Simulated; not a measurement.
# Atomic motion in the optical modes of CO₂

CO₂ in the tetragonal space group I4̄2d; a = 3.868 Å and c = 5.895 Å. Drawn are three of the zone-centre modes. The arrows give direction and relative size of each atom's displacement. Modes computed with LDA by linear response, at the computed lattice constants.

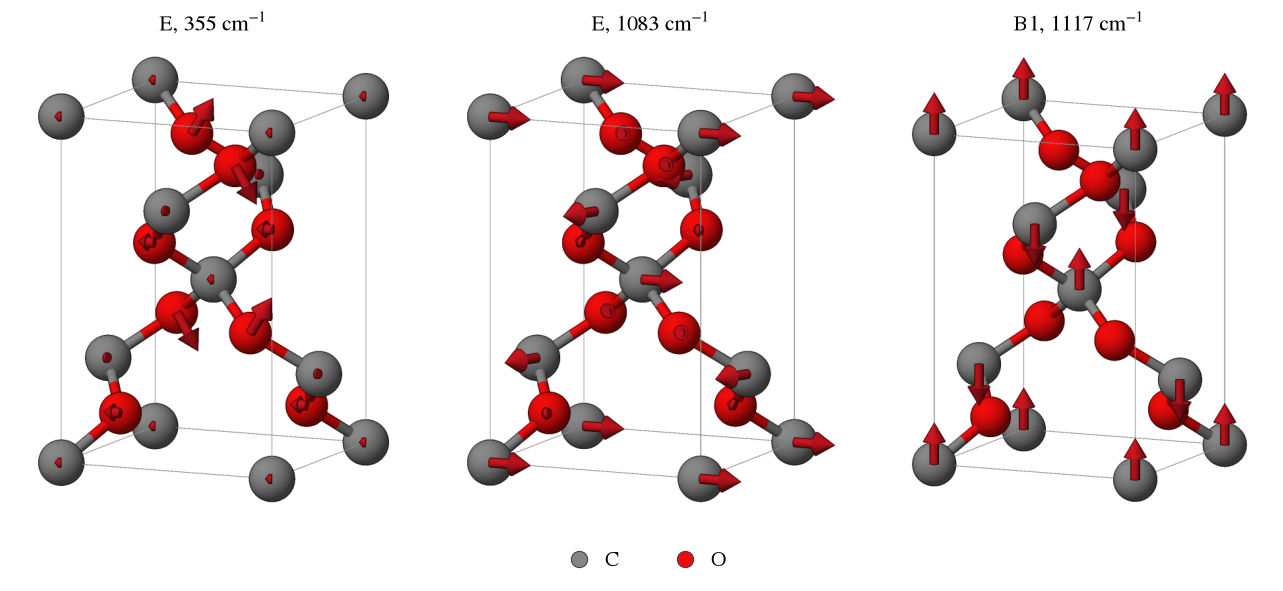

- The E mode at 355 cm⁻¹ is twofold, so the motion can also point elsewhere; in it O has 98 % of the kinetic energy.
- The E mode at 1083 cm⁻¹ is twofold, so the motion can also point elsewhere; in it C has 83 % of the kinetic energy.
- The B1 mode at 1117 cm⁻¹: C has 100 % of the kinetic energy.

Run time: 18 s on 8 threads of Intel Xeon 6975P-C (Granite Rapids), shared host (DFPT phonons, LDA, CO2, 6 atoms, k-mesh 8×8×8, cutoff 420 eV).
